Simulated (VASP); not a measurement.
# Band structure of Cu₂O by PBE and TB-mBJ

Cuprite (Cu₂O) (space group Pn3̄m, No. 224), a = 4.308 Å. The same cell and path were run with PBE and TB-mBJ in VASP. Each set has its zero at its own valence-band top.

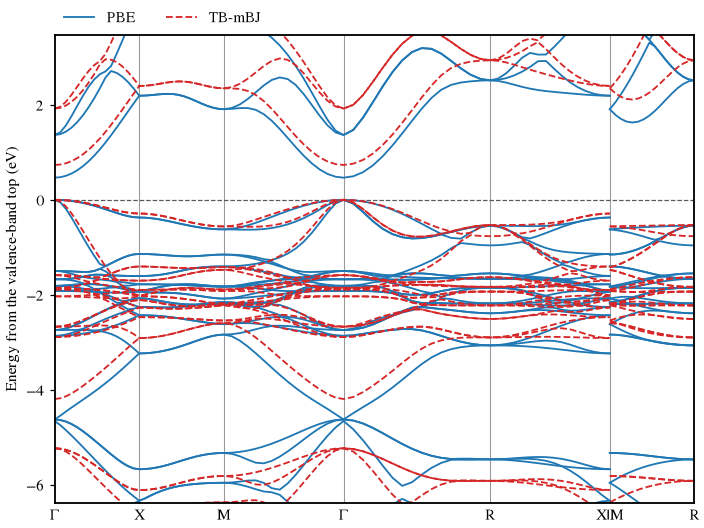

```
functional  gap on the path (eV)  smallest vertical gap (eV)  valence top  conduction bottom
       PBE                  0.47                        0.47            Γ                  Γ
    TB-mBJ                  0.73                        0.73            Γ                  Γ
```

TB-mBJ gives the widest gap on this path, 0.73 eV, and PBE the narrowest, 0.47 eV: 0.26 eV apart. Both band edges stay at the same points.

Values given without a source come from calculations.

Measured cost of the runs behind these results (VASP, SCF and bands, Cu2O, 6 atoms, k-mesh 5×5×5, cutoff 520 eV), all on 4 MPI ranks of Intel Xeon 6975P-C (Granite Rapids), shared host:

| level | wall time |
| --- | --- |
| PBE | 22 s |
| TB-mBJ | 51 s |
